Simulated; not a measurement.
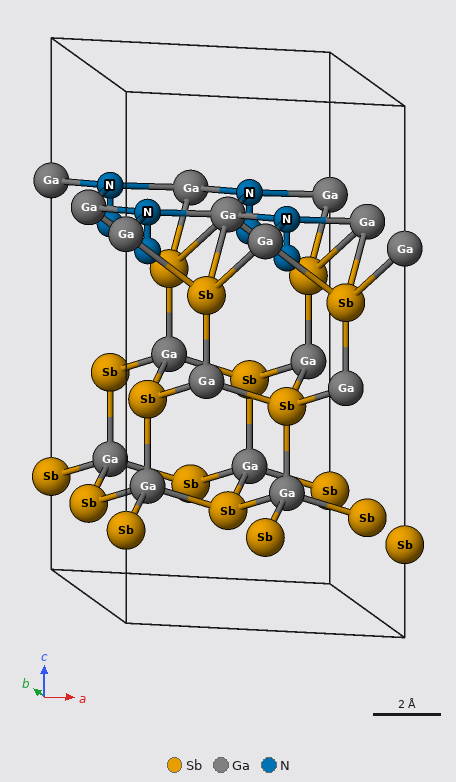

**Figure 1.** The structure (ball-and-stick view of the 2 × 2 repeat of the cell, with the vacuum cut short, seen slightly off an axis). An atom can appear more than once, as a periodic image.

**Single-point calculation of Ga3Sb3N2**

System: Ga3Sb3N2 (slab, 8 atoms in the cell).
Method: DFT PBE+D3(BJ), scalar-relativistic, plane waves, PAW, no spin polarisation.

The structure derives from an entry of the Crystallography Open Database. It belongs to a series of runs on one base structure; here: N2 at a hollow Sb-Sb-Sb site, density for the difference. Figures and captions count atoms from 1; the log counts them from 0 in places.

What the program printed
```
Engine: dft, aarch64-unknown-linux-gnu
Pseudopotentials: kind: paw
Pseudopotential: Sb, paw, valence charge 15, recommended cutoff 420 eV (normal), Sb.paw
Pseudopotential: Ga, paw, valence charge 13, recommended cutoff 420 eV (normal), Ga.paw
Pseudopotential: N, paw, valence charge 5, recommended cutoff 420 eV (normal), N.paw
Functional definition: PBE
  parameter kappa = 0.804
  parameter beta = 0.06672455060314922
  exchange = pbe_x(kappa = kappa, mu = beta*pi^2/3)
  correlation = pbe_c(beta = beta)
Crystal: 8 atoms, lattice volume = 455.232 Å³
Basis set: ecut = 420 eV, 8955 PW (Γ), exchange–correlation on 60×60×384 points (8 copies of the dense FFT grid, shifted against one another)
Bands: 57, of which v1, the nominal top of the filled ones, is band 47 counted from 1 (46 counted from 0)
Symmetry: 6 space group operations
Space group: P3m1 (ITA 156), of the structure as read, at distance tolerance 7.7e-5 Å
k-points: 12 of 81 (time reversal used)
Non-local potential: Sb, projectors of the file, l = 0: 2, l = 1: 2, l = 2: 2, l = 3: 2
Non-local potential: Ga, projectors of the file, l = 0: 2, l = 1: 2, l = 2: 3, l = 3: 1
Non-local potential: N, projectors of the file, l = 0: 2, l = 1: 2, l = 2: 1
PAW form: soft (Blöchl's): semilocal exchange-correlation on the pseudo side does not see the compensation charge
PAW one-centre angular grid: Sb, 590 points (default); XC on 64 Gauss nodes
PAW one-centre angular grid: Ga, 590 points (default); XC on 64 Gauss nodes
PAW one-centre angular grid: N, 110 points (default); XC on 64 Gauss nodes
Initial density: read from a saved state, or passed on in memory by an earlier SCF of this step, an earlier step, the calling program or the single point that the run made first
Stability of the state it starts from, as read at its close in the unpolarized treatment: not read negative (Ritz values of 1 − χ₀K, real part plus size of imaginary part, from 1.1 to 1.1, by its mixing steps under the symmetry group of the SCF that read it)
Initial wavefunctions: pseudopotential atomic-orbital guess
Functional: x = pbe(κ = 0.804, μ = 0.2195149727645171), c = pbe(β = 0.06672455060314922)
iter 1 solved again at ethr=1.10e-6 eV; its pass at ethr=3.10e-3 eV (dr2=1.03e-3 eV) is discarded
SCF iter   1: F=—  HF=-31568.781427 eV  |F-HF|=—  |Δ(HF+E_count)|=         —  Δρ=3.66e-6  dr2=9.11e-8  ethr=1.10e-6  p=0.077 e·Å  D=3.05e-2 V/Å  ΔV_dip=-0.86 eV  dr2_dipole=1.88e-8  V_vac-E_F(+/−)=4.23/5.08 eV  ⟨swp⟩=3.6  Hψ=4630  notcnv=0
efield: sawtooth ramp at fractional position 0.9800 (handed on by an earlier solve), width 0.0400; the density the first Hamiltonian is built on has a dipole p = 0.077 e·Å; the dipole correction subtracts the counter field D = 3.05e-2 V/Å, which shifts the + side's vacuum level by -0.86 eV against the − side's; the planar-averaged density in the ramp window peaks in size at 4.9e-6 e/Å³
eigensolver tolerance schedule: the retry pair's looser diagonalisation over-reported the residual by 11339.74 of it (diagonalisation noise at an unbounded share of the residual, at the tolerance the schedule requests for it); recorded, not acted on — ethr = c·dr2/N_el stays at c = 1.0e-1
preconditioner: auto → LDOS  [insulator: Δε(μ)=0.059 eV  Ē_g=12.570 eV  σ=0.050 eV  W_gap=0.57  n_scr=84 (ndim 8)  ℏωp=13.7 eV  f_vac=0.558  D(μ)=3.87/eV (n_scr^D=10)  ε∞_Penn≈2.2  β→1.0]
SCF iter   2: F=—  HF=-31568.781597 eV  |F-HF|=—  |Δ(HF+E_count)|=   1.70e-4  Δρ=5.28e-6  dr2=9.25e-8  ethr=9.69e-11  p=0.077 e·Å  D=3.05e-2 V/Å  ΔV_dip=-0.86 eV  dr2_dipole=3.97e-10  V_vac-E_F(+/−)=4.23/5.08 eV  ⟨swp⟩=13.7  Hψ=3905  notcnv=0
SCF iter   3: F=-31568.781597 eV  HF=-31568.781597 eV  |F-HF|=1.05e-8  |Δ(HF+E_count)|=   5.56e-8  Δρ=1.18e-6  dr2=1.50e-8  ethr=9.69e-11  p=0.077 e·Å  D=3.05e-2 V/Å  ΔV_dip=-0.86 eV  dr2_dipole=2.69e-9  V_vac-E_F(+/−)=4.23/5.08 eV  ⟨swp⟩=5.6  Hψ=2390  notcnv=0
SCF 1 converged in 3 iterations: F = -31568.781597 eV  dr2 = 1.50e-8
  greatest PAW one-centre occupation: 0.996 electrons in one spin orbital (limit 2), on the Sb atom at site 4 (counted from 0), in its partial waves of l = 2
SCF converged after 3 iterations
Free energy (F): -31568.781597 eV
Harris-Foulkes:  -31568.781597 eV  (|F-HF|=1.05e-8)
Internal energy: -31568.776765 eV  (E = F + TS)
E sigma→0 (E₀):  -31568.779181 eV
Entropy (-TS):   -0.004832 eV (-0.604 meV/atom)
Fermi energy:    0.340262 eV
Dipole field:    D = 0.030418 V/Å  (p = 0.076524 e·Å, saw-weighted, corrected)
Work function:   Φ+ = 4.2292 eV   Φ− = 5.0836 eV
Levels:          The Fermi level and band energies are counted from a zero that moves with the ramp; work functions are not
--- Per-component energies (eV) ---
  E_band       = -1468.634776
  E_kinetic    = 1221.442242
  E_local      = -92215.866667  (includes V_loc(G=0)·N_el)
  E_nonlocal   = 2448.950209
  E_hartree    = 45214.104660
  E_xc         = -738.964147
  E_vxc        = -609.320021  (∫ρ·V_xc dr)
  E_paw        = -19938.076422  (= ΣΔE_a)
  E_vpaw       = -2740.444297  (= ΣTr[D̂ρ^β])
  E_aug_tail   = -0.000155  (compensation charges beyond the density's cutoff)
  E_efield     = 0.001164  (sawtooth field / dipole correction)
  E_vefield    = -1.581139  (∫n·V_field dr)
  E_ewald      = 32441.436339
  E_disp       = -1.803988  (pairwise vdW)
  E_smearing   = -0.004832  (= −TS)
  E_closure    = 0.000000  (closes the sum)
  Σ components = -31568.781597   (vs F -31568.781597, Δ=0.00e0)
--- Forces (eV/Å), atoms counted from 1 ---
  atom   1  Sb     0.00000000     0.00000000    -0.03198055
  atom   2  Ga    -0.00000000    -0.00000000    -0.14288944
  atom   3  Sb     0.00000000     0.00000000     0.19145844
  atom   4  Ga    -0.00000000    -0.00000000    -0.02277187
  atom   5  Sb     0.00000000     0.00000000     0.00156157
  atom   6  Ga    -0.00000000    -0.00000000     0.00309935
  atom   7  N     -0.00000000    -0.00000000     0.03749830
  atom   8  N      0.00000000    -0.00000000    -0.03596131
  max |Σ_I F_I| component: 1.45e-5 eV/Å
--- Band table (eV; the first three rows and the last of 12) ---
  k-point 0: bands = ["-28.5412", "-28.5412", "-28.4689", "-28.4689", "-28.4567", "-28.3507", "-28.3332", "-28.3332", "-28.3163", "-28.3163", "-27.7533", "-27.7533", "-27.7165", "-27.7165", "-27.7130", "-22.2723", "-14.4868", "-14.4868", "-14.4393", "-14.4054", "-14.4054", "-14.3987", "-14.3987", "-14.3769", "-14.3661", "-14.3661", "-14.1442", "-14.0909", "-14.0909", "-14.0533", "-14.0533", "-10.7926", "-10.2676", "-9.3908", "-8.3247", "-6.7212", "-6.7212", "-5.6719", "-4.0811", "-3.1967", "-1.3583", "-0.3362", "-0.3362", "0.2430", "0.2430", "0.6521", "0.6521", "0.6959", "1.3162", "1.6611", "2.1404", "2.1404", "2.8550", "3.7863", "3.7863", "4.5511", "4.5581"]
  k-point 1: bands = ["-28.5413", "-28.5407", "-28.4692", "-28.4689", "-28.4565", "-28.3504", "-28.3334", "-28.3331", "-28.3163", "-28.3159", "-27.7534", "-27.7528", "-27.7166", "-27.7165", "-27.7127", "-22.2665", "-14.4839", "-14.4834", "-14.4388", "-14.4078", "-14.4040", "-14.4010", "-14.3990", "-14.3764", "-14.3668", "-14.3659", "-14.1425", "-14.0935", "-14.0903", "-14.0538", "-14.0522", "-10.7078", "-10.1787", "-9.2876", "-8.4065", "-6.7631", "-6.7415", "-5.6718", "-4.1145", "-3.1311", "-1.7825", "-1.1669", "-0.5417", "-0.4298", "0.1581", "0.3881", "0.4931", "0.6893", "1.7022", "2.1140", "2.1735", "2.5163", "3.2391", "3.7424", "4.0451", "4.3760", "4.6212"]
  k-point 2: bands = ["-28.5415", "-28.5395", "-28.4699", "-28.4691", "-28.4558", "-28.3497", "-28.3339", "-28.3329", "-28.3164", "-28.3148", "-27.7535", "-27.7515", "-27.7171", "-27.7164", "-27.7119", "-22.2522", "-14.4764", "-14.4740", "-14.4382", "-14.4130", "-14.4053", "-14.4009", "-14.3994", "-14.3764", "-14.3685", "-14.3652", "-14.1384", "-14.0999", "-14.0890", "-14.0554", "-14.0493", "-10.4743", "-9.9156", "-9.0021", "-8.5975", "-6.8661", "-6.8309", "-5.7102", "-4.3450", "-3.1072", "-2.7654", "-2.0663", "-1.0461", "-0.9731", "-0.1363", "0.1191", "0.2620", "0.3582", "1.6218", "2.2876", "2.4164", "2.6434", "3.5995", "3.8008", "4.5682", "4.8381", "5.0979"]
  k-point 11: bands = ["-28.5400", "-28.5386", "-28.4711", "-28.4701", "-28.4541", "-28.3479", "-28.3342", "-28.3331", "-28.3145", "-28.3143", "-27.7517", "-27.7506", "-27.7173", "-27.7171", "-27.7101", "-22.2175", "-14.4627", "-14.4412", "-14.4392", "-14.4207", "-14.4060", "-14.4023", "-14.3962", "-14.3863", "-14.3688", "-14.3656", "-14.1206", "-14.1206", "-14.0899", "-14.0560", "-14.0442", "-9.5403", "-9.2234", "-8.7168", "-8.1356", "-7.8178", "-6.7906", "-5.7581", "-5.4807", "-5.2642", "-3.0317", "-2.4421", "-2.2000", "-1.6333", "-1.5910", "-1.0782", "0.0777", "0.8145", "1.1079", "2.6981", "3.1244", "3.2501", "4.2422", "4.4195", "5.1829", "5.2034", "5.9038"]
--- Bader charges: 8 sites ---
  site symbol  charge [e]  shift [e]
     0     Sb     -0.2215     0.0004
     1     Ga      0.2447     0.0006
     2     Sb     -0.2204     0.0006
     3     Ga      0.2460     0.0006
     4     Sb      0.1335     0.0002
     5     Ga      0.5849     0.0002
     6      N     -0.3995     0.0010
     7      N     -0.3676     0.0008
  estimated error of the sums over rays = 7.8e-4 e
```

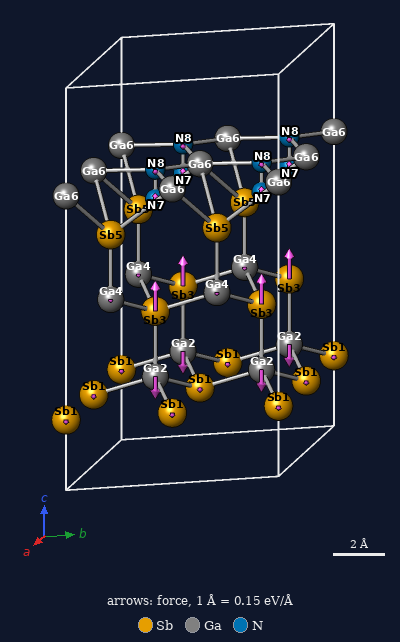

**Figure 2.** Forces on the atoms as pink arrows (ball-and-stick view of the 2 × 2 repeat of the cell, with the vacuum cut short, seen slightly off an axis; atoms are numbered from 1 in the order of the input); the smallest are left out. The largest act on Sb3 (0.19 eV/Å); Ga2 (0.14 eV/Å). The geometry is not a stationary point of this energy.

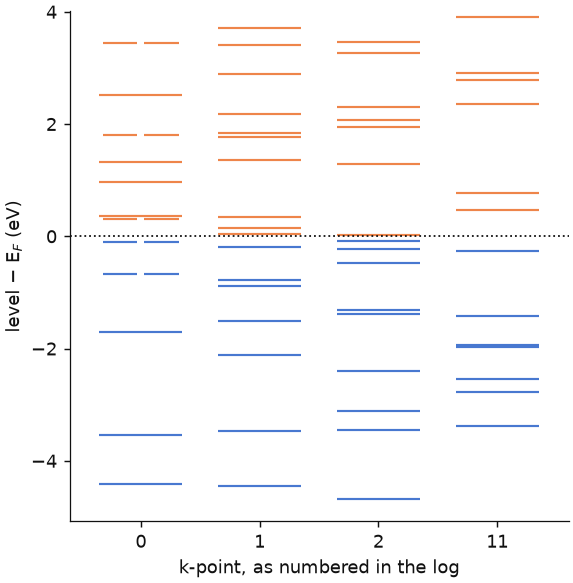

**Figure 3.** Kohn–Sham levels near the Fermi level (dotted) at the few k-points that the log prints; levels within 0.02 eV of each other stand side by side. The system is metallic on the full mesh.

This output came from the following input.

Input
```yaml
crystal:
  lattice:
    - [4.32607929, 0.0, 0.0]
    - [-2.16303964, 3.74649456, 0.0]
    - [0.0, 0.0, 28.0875152663]
  atoms:
    - { symbol: Sb, position: [0.0, 0.0, 0.3560300691] }
    - { symbol: Ga, position: [0.3333333331, 0.666666667, 0.3874695625] }
    - { symbol: Sb, position: [0.3333333331, 0.666666667, 0.4817880428] }
    - { symbol: Ga, position: [0.6666666661, 0.3333333331, 0.5139352093] }
    - { symbol: Sb, position: [0.6666666661, 0.3333333331, 0.6070871717] }
    - { symbol: Ga, position: [0.0, 0.0, 0.6783142791] }
    - { symbol: "N", position: [0.3333333331, 0.666666667, 0.6433539748] }
    - { symbol: "N", position: [0.3333333331, 0.666666667, 0.6853405938] }
basis:
  ecutwfc: 420.0
  fft_grid_basis: typed
kpoints:
  mp_grid: { grid: [9, 9, 1] }
hamiltonian:
  xc: pbe
  dispersion: d3bj
  pseudopotentials: { kind: paw }
scf:
  occupations: { method: gaussian, width: 0.05 }
output:
  forces: true
  eigenvalues: true
  write_density: true
  volumetric_format: npy
  bader: true
efield:
  axis: 3
  dipole_correction: true
  ramp_width: 0.04
checkpoint:
  read: start.run
  write: ck
  compress: false
  write_wavefunctions: false
  write_every: 100000
```

Command:
```bash
dft run input.yaml --threads 4 --pin off --max-ram 8847MiB --backend cpu --events-out ev --progress --plain --runs-dir out
```

Results in brief

- outcome: converged
- electrons treated: 94
- free energy: −31568.7816 eV
- work function, top face: 4.23 eV
- work function, bottom face: 5.08 eV
- Fermi energy: 0.340 eV
- gap on the k-point mesh: none (metallic)
- work function (upper face): 4.23 eV
- largest force (length of the vector): 0.191 eV/Å
- hardware: 4 threads of Arm Neoverse V1, 24 GiB of memory available, shared host
- wall time: 25 s (CPU time 1.7 min)
- peak memory: 0.92 GiB
